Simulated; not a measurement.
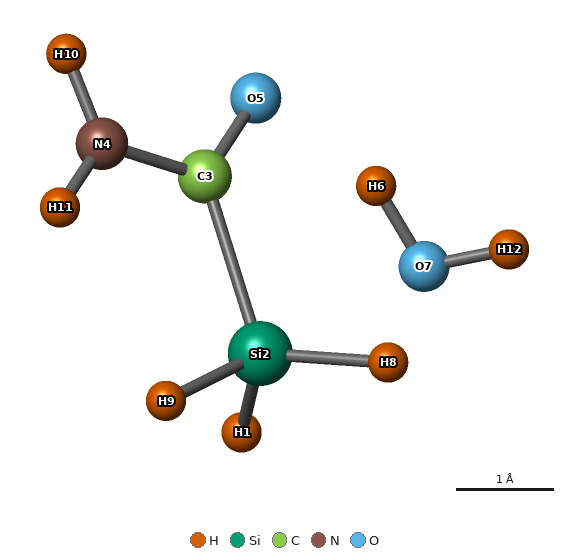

*The structure (ball-and-stick view, seen at a tilt; atoms are numbered from 1 in the order of the input).*

**Run report: CH7NO2Si, single-point calculation**

- system: CH7NO2Si
- method: RKS PBE0-D4/def2-TZVPP

The geometry is the reactant side of a reaction. The reaction was set up to form O5–H6 and H1–O7 and to break H1–Si2 and H6–O7 (atoms counted from 1 in the order of the input); sticks are drawn by distance alone. The geometry comes from this level: PBE0-D4/def2-TZVP.

### Log
```
Functional definition: PBE0
  name "PBE0"
  cite "Adamo & Barone, J. Chem. Phys. 110, 6158 (1999) doi:10.1063/1.478522"
  cite "Perdew, Burke & Ernzerhof, Phys. Rev. Lett. 77, 3865 (1996) doi:10.1103/PhysRevLett.77.3865"
  parent pbe
  parameter a = 0.25
  parameter kappa = 0.804
  parameter beta = 0.06672455060314922
  exchange = (1 - a)*pbe_x(kappa = kappa, mu = beta*pi^2/3) + a*exact_x
  correlation = pbe_c(beta = beta)
1341 factors; their error is unknown
mean field evaluation 1: about -14596.5923 eV, gradient 7.3e1 eV
mean field evaluation 2: about -14586.1147 eV, gradient 1.0e2 eV
mean field evaluation 4: about -14605.3755 eV, gradient 8.0e0 eV
mean field evaluation 8: about -14605.4850 eV, gradient 1.5e-1 eV
mean field evaluation 16: about -14605.5199 eV, gradient 1.5e-4 eV
mean field -14605.51992732 eV, -536.7429573522 hartree, gradient 2.9e-5 eV, S^2 0.000000; 0 other end points of the search recorded, 0 dependent functions left out
reference -14605.51995888 eV, -536.7429585119 hartree; 25, 25 occupied and 239, 239 virtual orbitals, 1341 factors
Total energy: -14605.71110825 eV, -536.7499831215 hartree
```

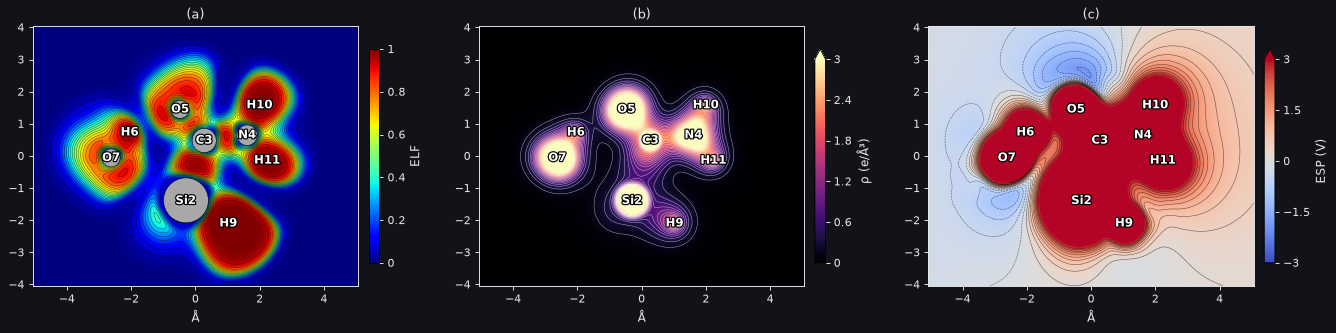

*(a) electron localisation function; (b) electron density; (c) electrostatic potential on the plane of atoms Si2, C3 and N4. Grey discs, where drawn, cover atomic cores.*

The section cuts through Si, C, N, O and H sites. Si2···O7 (2.68 Å): ρ at the midpoint is about 0.14 e/Å³; the ELF is only about 0.10 between them. C–O (1.23 Å): ρ is about 3.2 e/Å³ halfway; the ELF peaks at about 0.85 between the atoms; a multiple bond by its length, whose ELF region spreads away from the axis. O–H (0.98 Å): ρ at the midpoint is about 3.8 e/Å³, with its minimum of 2.3 e/Å³ about 0.8 Å from O; the ELF climbs to about 1 towards the hydrogen, as it does in any bond to H; a covalent bond by its length.

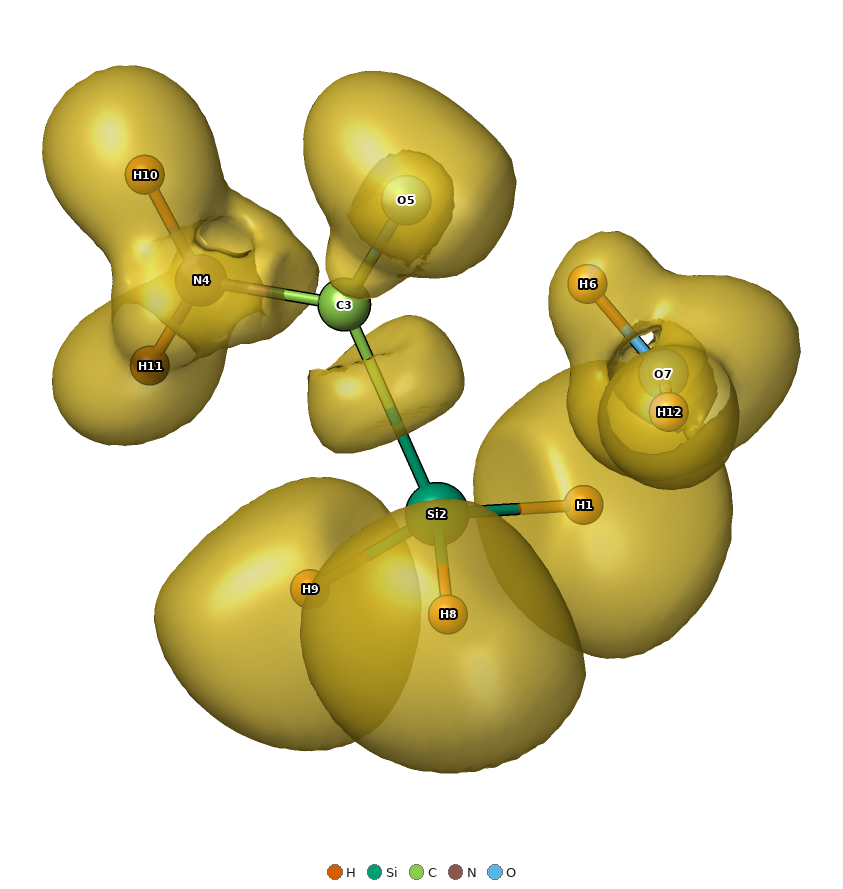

*Isosurface of the ELF at 0.75 (yellow), seen at a tilt. Only the valence region is drawn (cores and ρ < 0.01 e/Å³ removed).*

Along the contacts the grid gives the following. Si2···O7 (2.68 Å): the ELF is only about 0.10 between them. C–O (1.23 Å): the ELF peaks at about 0.85 between the atoms (a multiple bond by its length, whose ELF region spreads away from the axis).

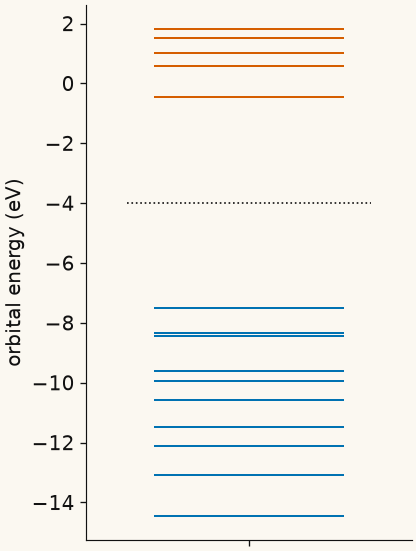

*Orbital energies near the frontier; the dotted line parts filled from empty levels, and levels within 0.02 eV of each other stand side by side.*

Highest filled −7.51 eV, lowest empty −0.47 eV, 7.04 eV apart.

The run was set up as follows.

### Input
```yaml
crystal:
  periodic: [false, false, false]
  atoms:
    - {symbol: H, position_ang: [1.696165, -1.226876, -0.513289]}
    - {symbol: Si, position_ang: [0.726895, -0.785400, 0.507436]}
    - {symbol: C, position_ang: [-0.834621, 0.087308, -0.263508]}
    - {symbol: N, position_ang: [-1.981010, -0.601270, -0.105292]}
    - {symbol: O, position_ang: [-0.824102, 1.164603, -0.849745]}
    - {symbol: H, position_ang: [0.846268, 1.601549, -0.846682]}
    - {symbol: O, position_ang: [1.778285, 1.419788, -0.596775]}
    - {symbol: H, position_ang: [1.288060, -0.027816, 1.646294]}
    - {symbol: H, position_ang: [0.119374, -2.025812, 1.095032]}
    - {symbol: H, position_ang: [-2.837883, -0.225089, -0.481363]}
    - {symbol: H, position_ang: [-1.994470, -1.483389, 0.373770]}
    - {symbol: H, position_ang: [2.016939, 2.102306, 0.033922]}
basis:
  gaussian: {orbitals: def2-TZVPP}
hamiltonian: {xc: pbe0, dispersion: d4}
output: {orbitals: {seedname: orbitals}}
```

Command:
```bash
dft run in.yaml --threads 8 --pin off --events-out ev --progress --plain --max-ram 19148MiB
```

### Key numbers

- outcome: converged
- total energy: −14605.7111 eV
- mean-field energy: −14605.5200 eV
- dispersion energy: −0.1911 eV
- SCF solution under orbital rotations: stable
- HOMO: −7.51 eV
- LUMO: −0.47 eV
- hardware: 8 threads of Arm Neoverse V1, 23 GiB of memory available, shared host
- wall time: 3.5 s (CPU time 17 s)
- peak memory: 0.64 GiB
